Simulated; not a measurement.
# VCl2O (model structure) sheet: optical absorption, part 2 of 2

Aim: how much light one layer of VCl2O (model structure) absorbs, and at which energies. The cell was made here by substitution or stacking, whether or not such a phase is known.

DFT, PBE+U, plane-wave PAW, default files, scalar-relativistic, independent-particle optical response without local fields.

So far: Starting point; Relaxation.

## Step 3: Ground state and bands

First the ground state: is it a metal or has it a gap?

This step: DFT, PBE+U, plane-wave PAW, default files, scalar-relativistic, ground state.

The cell differs from the one that the last finished run ended in (c 30.379 → 18.320 Å).

Contents of input.yaml:

```yaml
crystal:
  lattice:
    - [5.0447107702, 0.1002279413, 0.0]
    - [-2.5161561268, 2.4726759958, 0.0]
    - [0.0, 0.0, 18.32]
  atoms:
    - { symbol: V, position: [0.00022274, 0.5001259625, 0.5], spin: 2.0 }
    - { symbol: Cl, position: [0.0002227474, 0.0001257355, 0.4093658735] }
    - { symbol: Cl, position: [0.0002227326, 0.0001261895, 0.5906341265] }
    - { symbol: O, position: [0.50022274, 0.0001259625, 0.5] }
magnetization:
  spin_polarized: true
kpoints:
  mp_grid: { grid: [10, 10, 1] }
  band_path:
    path:
      - [0.0, 0.0, 0.0]
      - [-0.5, 0.0, 0.0]
      - [0.0, -0.5, 0.0]
      - [0.5, -0.5, 0.0]
      - [0.0, 0.0, 0.0]
      - [0.0, -0.5, 0.0]
    npoints: 12
scf:
  occupations: { method: fermi_dirac, width: 0.05 }
  n_extra_bands: 9
hamiltonian:
  xc: pbe
  pseudopotentials: { kind: paw }
  hubbard: [{ species: V, l: d, u_eff: 3.25 }]
output:
  forces: true
  stress: true
  populations: true
  write_bands: true
```

Command:

```bash
$ dft run input.yaml --threads 4 --pin off --max-ram 8192MiB --backend cpu --events-out ev --progress --plain --runs-dir out
```

Numbers of over 12 decimals in the logs are rounded to 6 here.

What it wrote:

```text
Warning: the atoms were moved onto the symmetric positions of the space group found under crystal.symmetry.tolerance 1.0e-5 (fractional; no operation is sought that the atoms, as they stand in a round, miss by more than twice it, and no atom is moved by as much as it), and the run uses the moved positions. Before a round's move an operation carried an atom to 1.65e-6 Å from where it should land, the largest such dist [...]
Warning: 4 symmetry operations that the atoms keep within the bar at which the run's group was sought (crystal.symmetry.tolerance 1.0e-5, or twice it) were not taken beside the 4 unitary ones that the detection took (of a slab, those that keep its plane). If the more symmetric cell is meant, write the vectors of crystal.lattice to more decimals, or, with the positions in fractional coordinates, give it by lengths and [...]
[...]
Crystal: 4 atoms, lattice volume = 233.143 Å³
Basis set: ecut = 420 eV, 4543 PW (Γ), exchange–correlation on 72×48×250 points (8 copies of the dense FFT grid, shifted against one another)
Bands: 26, of which v1, the nominal top of the filled ones, is band 17 counted from 1 (16 counted from 0)
Symmetry: 4 space group operations
[...]
k-points: 52 of 100
[...]
Starting moments: Σ|m| = 2 μB on 1 of 4 sites
[...]
SCF iter   1: F=—  HF=-5642.273771 eV  |F-HF|=—  |Δ(HF+E_count)|=         —  Δρ=4.97e-2 (↑4.97e-2 ↓3.46e-2)  dr2=1.52e1  dr2_m=7.83e-1  M=1.000 μB ∫|m|=1.462 μB  β_m=0.30  ethr=3.10e-3  ⟨swp⟩=7.6  Hψ=14878  notcnv=0  defer=19
[...]
SCF iter  17: F=-5640.031657 eV  HF=-5640.031657 eV  |F-HF|=1.29e-8  |Δ(HF+E_count)|=   3.07e-9  Δρ=1.42e-6 (↑1.42e-6 ↓1.00e-6)  dr2=1.43e-8  dr2_m=1.23e-10  M=1.000 μB ∫|m|=1.475 μB  ethr=1.28e-10  ⟨swp⟩=2.7  Hψ=8463  notcnv=0
SCF 1 converged in 17 iterations: F = -5640.031657 eV  dr2 = 1.43e-8
[...]
NSCF: frozen V_eff on 61 k-points
SCF converged after 17 iterations
an eigenvalue changed by more than its tolerance at an iteration that met the thresholds in force, so the SCF went on 1 time: the last check found none over its tolerance
Magnetization: 1.0000 μB (17.0000 up, 16.0000 down)
Absolute magnetization: 1.4743 μB (∫|ρ↑−ρ↓|, with the PAW one-centre terms)
[...]
Per-site moments (μB) at R_I (Å): [(0.853584, 0.744029), (-0.031348, 0.999262), (-0.031348, 0.999262), (-0.132097, 0.744029)]
Free energy (F): -5640.031657 eV
[...]
Internal energy: -5640.031655 eV  (E = F + TS)
E sigma→0 (E₀):  -5640.031656 eV
Entropy (-TS):   -0.000003 eV (-0.001 meV/atom)
Fermi energy:    -3.394158 eV
[...]
--- Forces (eV/Å), atoms counted from 1 ---
  atom   1  V     -0.00000000     0.00000000     0.00000000
  atom   2  Cl     0.00000000    -0.00000000     0.00088298
  atom   3  Cl     0.00000000     0.00000000    -0.00088298
  atom   4  O      0.00000000     0.00000000     0.00000000
  max |Σ_I F_I| component: 1.08e-19 eV/Å
--- Stress (GPa, compression-positive) ---
        0.018762      -0.002863       0.000000
       -0.002862       0.019182       0.000000
        0.000000       0.000000      -0.001804
  P = ⅓ Tr σ = 0.0120 GPa (0.120 kbar)
--- Band table (eV; the first three rows and the last of 104) ---
  k-point 0 ↑: bands = [... 13 lower, -4.7958, -4.6333, -4.1441, -4.0119, -2.8500, -2.1985, -0.9532, -0.6410, ... 5 higher]
  k-point 1 ↑: bands = [... 13 lower, -5.0220, -4.4907, -4.1501, -4.1150, -2.4654, -2.1575, -0.7639, -0.5400, ... 5 higher]
  k-point 2 ↑: bands = [... 13 lower, -5.1062, -4.7100, -4.1693, -4.0668, -1.8325, -1.7823, -0.9057, 0.2542, ... 5 higher]
  k-point 51 ↓: bands = [... 13 lower, -4.7330, -4.6129, -4.1056, -1.8623, -1.3885, -0.4499, -0.0850, 0.4324, ... 5 higher]
Occupation matrices written to <dir>
--- Löwdin populations: 4 sites ---
  site symbol       q [e]    m [muB]
     0      V     11.7025     1.2396
     1     Cl      7.2906    -0.0404
     2     Cl      7.2906    -0.0404
     3      O      6.5897    -0.1710
  spilling = 0.003837 (of n_electrons = 33.000000)
```

It took 12 s on 4 threads of Intel Xeon 6975P-C (Granite Rapids), shared host; peak memory 1 GiB; 46 s of CPU time.

In the SCF lines HF is the Harris–Foulkes energy and dr2 the Hartree energy of the density residual, in eV; the loop may stop once dr2 is under the threshold and the program's other checks hold. Hψ counts applications of the Hamiltonian.

This step gave:

| Quantity | Value |
| --- | --- |
| free energy | -5640.0317 eV |
| Fermi energy | -3.394 eV |
| gap by band count | 0.9868 eV |
| magnetization | 1.000 μB |
| absolute magnetization | 1.474 μB |
| site moments | 0.8536, -0.03135, -0.03135, -0.1321 μB |
| electrons | 33 |
| symmetry operations | 4 |
| gap on the path | 0.9901 eV |

There is a gap, 0.99 eV on the path, so no carriers' term is needed.

Both spins together. Electronic bands along the path, in eV, zero at the Fermi level; v1 is the highest filled band, c1 the lowest empty one:

```tsv
point	v4	v3	v2	v1	c1	c2	c3	c4
Γ	-0.91	-0.75	-0.69	-0.62	0.54	1.20	1.67	2.11
X	-1.57	-1.56	-1.08	-1.04	2.79	2.81	2.90	2.95
S	-1.94	-1.59	-1.02	-0.97	2.82	2.86	2.92	3.37
Y	-1.18	-1.01	-0.71	-0.66	0.44	1.14	1.53	2.01
Γ	-0.91	-0.75	-0.69	-0.62	0.54	1.20	1.67	2.11
S	-1.94	-1.59	-1.02	-0.97	2.82	2.86	2.92	3.37
```

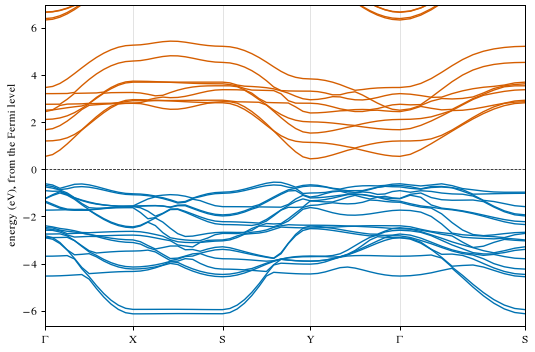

Electronic bands along the path; lines of filled and empty bands in two colours.

## Step 4: Spectrum

With the density converged, the vertical transitions are summed over the zone.

This step: DFT, PBE+U, plane-wave PAW, default files, scalar-relativistic, independent-particle optical response without local fields.

input.yaml, the sections that differ from step 3:

```yaml
kpoints:
  mp_grid: { grid: [10, 10, 1] }
scf:
  occupations: { method: gaussian, width: 0.02 }
output:
  optics:
    e_range: [0, 10]
    de: 0.05
    sigma: 0.1
    nscf_kmesh: { grid: [18, 18, 1] }
    bands: { spectra_wanted_up_to: 10 }
# crystal, magnetization, hamiltonian: as in step 3
```

What it wrote:

```text
[...]
Crystal: 4 atoms, lattice volume = 233.143 Å³
Basis set: ecut = 420 eV, 4543 PW (Γ)
Bands: 22, of which v1, the nominal top of the filled ones, is band 17 counted from 1 (16 counted from 0)
Symmetry: 4 space group operations
[...]
k-points: 52 of 100
[...]
Starting moments: Σ|m| = 2 μB on 1 of 4 sites
[...]
SCF iter   1: F=—  HF=-5642.263810 eV  |F-HF|=—  |Δ(HF+E_count)|=         —  Δρ=4.99e-2 (↑4.99e-2 ↓3.46e-2)  dr2=1.52e1  dr2_m=7.92e-1  M=1.000 μB ∫|m|=1.454 μB  β_m=0.30  ethr=3.10e-3  ⟨swp⟩=8.2  Hψ=12516  notcnv=0
[...]
SCF iter  20: F=-5640.031867 eV  HF=-5640.031867 eV  |F-HF|=1.09e-11  |Δ(HF+E_count)|=  1.82e-11  Δρ=2.73e-8 (↑2.73e-8 ↓2.50e-8)  dr2=5.22e-12  dr2_m=2.76e-13  M=1.000 μB ∫|m|=1.475 μB  ethr=1.00e-12  ⟨swp⟩=1.1  Hψ=4901  notcnv=0
SCF 1 converged in 20 iterations: F = -5640.031867 eV  dr2 = 5.22e-12
[...]
output.optics: what the bands over the 37 summed would add to eps1, eps2 and the energy-loss function is held between a lower and an upper bound (12 Lanczos steps). eps1, eps2 and their loss function (loss_summed_bands) are given on every row as the summed bands alone make them. Along an axis, on a row where the two bounds hold the loss function to about 1 % of the greater of itself and 0.5 % of |1/eps|, its cell (loss_completed) is given, with the completed eps1 and eps2 that it is formed of (a cell that is left empty reads nan in the table and null in the record). The two bounds hold it so along every axis on all 201 rows up to 10.000 eV. [rest of the remark cut]
SCF converged after 20 iterations
Magnetization: 1.0000 μB (17.0000 up, 16.0000 down)
Absolute magnetization: 1.4743 μB (∫|ρ↑−ρ↓|, with the PAW one-centre terms)
[...]
Per-site moments (μB) at R_I (Å): [(0.853575, 0.744029), (-0.031347, 0.999262), (-0.031347, 0.999262), (-0.132091, 0.744029)]
Free energy (F): -5640.031867 eV
[...]
Internal energy: -5640.031867 eV  (E = F + TS)
E sigma→0 (E₀):  -5640.031867 eV
Fermi energy:    -3.447183 eV
[...]
--- Band table (eV; the first three rows and the last of 104) ---
  k-point 0 ↑: bands = [... 13 lower, -4.7958, -4.6334, -4.1441, -4.0119, -2.8500, -2.1984, -0.9532, -0.6410, ... 1 higher]
  k-point 1 ↑: bands = [... 13 lower, -5.0220, -4.4907, -4.1501, -4.1150, -2.4654, -2.1575, -0.7639, -0.5400, ... 1 higher]
  k-point 2 ↑: bands = [... 13 lower, -5.1062, -4.7100, -4.1693, -4.0669, -1.8325, -1.7823, -0.9057, 0.2541, ... 1 higher]
  k-point 51 ↓: bands = [... 13 lower, -4.7330, -4.6129, -4.1056, -1.8623, -1.3885, -0.4499, -0.0850, 0.4324, ... 1 higher]
Occupation matrices written to <dir>
```

Wall time 2 min (4 threads); peak memory 4 GiB; 7.1 min of CPU time.

Read-outs, printed or worked out from the files:

```
magnetization                                         : 1.0000 μB
static polarisability along x                         : 3.705 Å
onset (0.5 % absorbance, or the direct gap if higher) : 1.160 eV
strongest absorbance peak                             : 4.287 eV
peak absorbance                                       : 8.937 %
least direct gap on the mesh                          : 1.103 eV
bands summed                                          : 37
spectra valid up to                                   : 13.48 eV
program's estimate of the k-sum error in Im epsilon   : 0.08 %
electrons in the f-sum                                : 16.60
```

The absorbance of the free sheet has structure finer than the step of the table below, so its rows give means over 0.5 eV, whole bins alone (the curve runs from 0 to 10 eV). Peaks (eV: height): E ∥ x 1.95: 5.30, 2.95: 6.68, 4.30: 8.92, 4.75: 8.08, 5.85: 7.23, 6.30: 6.83, 9.40: 4.13; E ∥ y 1.95: 5.45, 2.95: 6.86, 4.30: 8.75, 4.75: 7.91, 5.85: 7.17, 6.30: 6.81, 9.40: 4.11.

Absorbance of the free sheet against photon energy; means over each step:

```tsv
photon energy (eV)	E ∥ x (%)	E ∥ y (%)
0.5	0	0
1.0	0.216	0.212
1.5	3.40	3.48
2.0	4.38	4.50
2.5	2.63	2.68
3.0	5.92	6.07
3.5	4.45	4.49
4.0	4.92	4.85
4.5	7.55	7.41
5.0	6.31	6.26
5.5	6.39	6.40
6.0	6.45	6.41
6.5	5.53	5.51
7.0	4.04	4.01
7.5	2.66	2.65
8.0	2.40	2.40
8.5	1.59	1.61
9.0	1.99	1.98
9.5	3.69	3.68
```

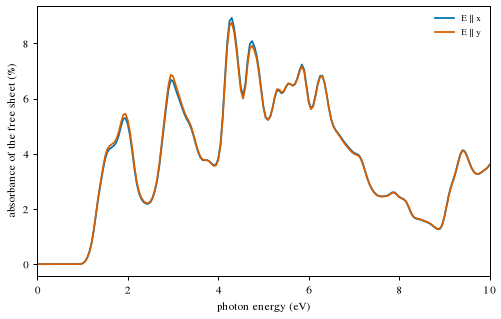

Absorbance of the free sheet against photon energy.

The Im polarisability per area has structure finer than the step of the table below, so its rows give means over 0.5 eV, whole bins alone (the curve runs from 0 to 10 eV). Peaks (eV: height): E ∥ x 1.90: 4.59, 2.95: 3.82, 4.30: 3.59, 4.75: 2.91; E ∥ y 1.90: 4.73, 2.95: 3.93, 4.30: 3.51, 4.75: 2.85.

The Im polarisability per area by photon energy; means over each step:

```tsv
photon energy (eV)	E ∥ x (Å)	E ∥ y (Å)
0.5	0	0
1.0	0.289	0.284
1.5	3.63	3.72
2.0	3.66	3.77
2.5	1.69	1.72
3.0	3.30	3.39
3.5	2.11	2.13
4.0	2.03	2.00
4.5	2.87	2.81
5.0	2.13	2.11
5.5	1.95	1.96
6.0	1.81	1.80
6.5	1.42	1.42
7.0	0.948	0.939
7.5	0.573	0.571
8.0	0.485	0.483
8.5	0.300	0.302
9.0	0.354	0.352
9.5	0.635	0.632
```

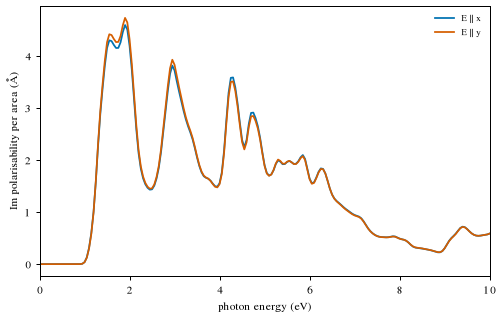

Im polarisability per area against photon energy.

The Re polarisability per area by photon energy:

```tsv
photon energy (eV)	E ∥ x (Å)	E ∥ y (Å)
0.0	3.70	3.75
0.5	3.89	3.94
1.0	4.96	5.02
1.5	5.00	5.09
2.0	1.16	1.13
2.5	2.18	2.17
3.0	1.50	1.45
3.5	0.559	0.482
4.0	1.88	1.79
4.5	0.296	0.287
5.0	-0.238	-0.206
5.5	0.216	0.206
6.0	-0.342	-0.339
6.5	-0.571	-0.575
7.0	-0.355	-0.350
7.5	-0.170	-0.165
8.0	0.0507	0.0569
8.5	0.301	0.302
9.0	0.799	0.792
9.5	0.684	0.688
10.0	1.01	1.00
```

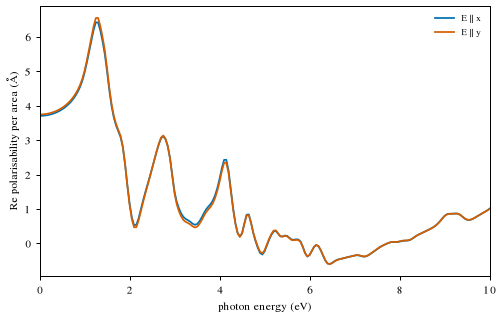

Re polarisability per area, plotted against photon energy.

## Step 5: Results

* gap on the path: 0.990 eV
* static polarisability along x: 3.70 Å
* onset (0.5 % absorbance, or the direct gap if higher): 1.16 eV
* strongest absorbance peak: 4.29 eV
* peak absorbance: 8.94 %

What this shows: At this level (PBE+U, independent particles) the VCl2O sheet has a static in-plane polarisability of 3.70 Å and absorbs 2.6 % of green light at normal incidence (E ∥ x). In the base run the highest peak of the absorbance is 8.9 % of normally incident light, at 4.29 eV (E ∥ x, up to 10 eV). Excitons and phonon-assisted transitions are missing, and so are local fields. In the base run ε includes the program's bounded estimate of what the bands above those summed add. The magnetic state comes from one start and need not be the lowest. In the base run the cell is 18.3 Å high, and the in-plane polarisability is (ε − 1) times that height over 4π; a run in another cell uses its own height.

[Logs are printed without paths, hosts, clocks, repeated set-up lines and the standing remarks that a program may print on its own settings, such as how far it seeks lower states.]

[Hosts, paths, dates, database ids (printed as entryN), source tags and the programs' standing remarks are cut or masked in the printed files.]
